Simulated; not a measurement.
# YCoC: magnetic order against temperature

YCoC, tetragonal, space group P4/mmm (No. 123), a = 3.568 Å and c = 3.619 Å. Classical Heisenberg spins (768 of them), simulated by Monte Carlo with exchange couplings computed with PBEsol.

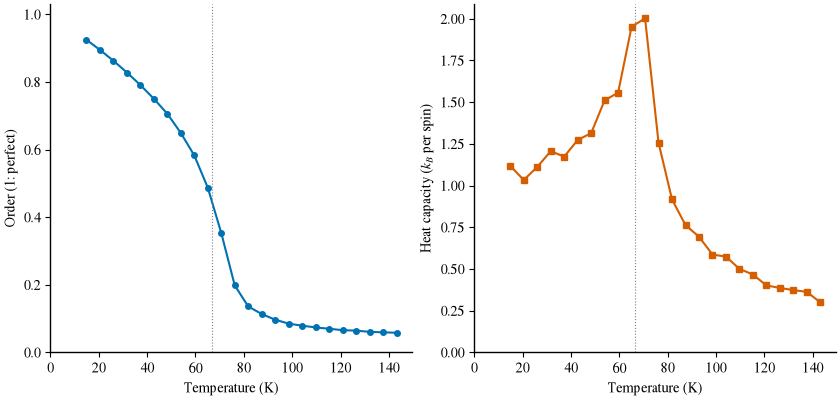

The heat capacity peaks near 67 K, where the antiferromagnetic order breaks down; the grid of temperatures makes this uncertain by some 6 K. Mean-field theory with the same couplings puts the transition at 127 K, about 90 % higher, because it leaves out the fluctuations of neighbouring spins. Couplings and temperature belong to the order that was computed; the real material may order differently. Above the peak a little order remains because the simulated piece of crystal is finite, and the scatter of the points is statistical. Towards low temperature the heat capacity tends to one k_B per spin, not to zero: the spins are classical vectors.

The structure is taken as given: this run doesn't tell whether it is the form that the compound takes at room conditions.

Measured cost: 5.9 min on 4 threads of AMD EPYC 9R45 (Zen 5), shared host (SCF, exchange couplings and bands, from a saved state, PBEsol, spin-polarised, YCoC, 6 atoms, k-mesh 6×12×12, cutoff 420 eV). The earlier runs whose files it reads are not counted.
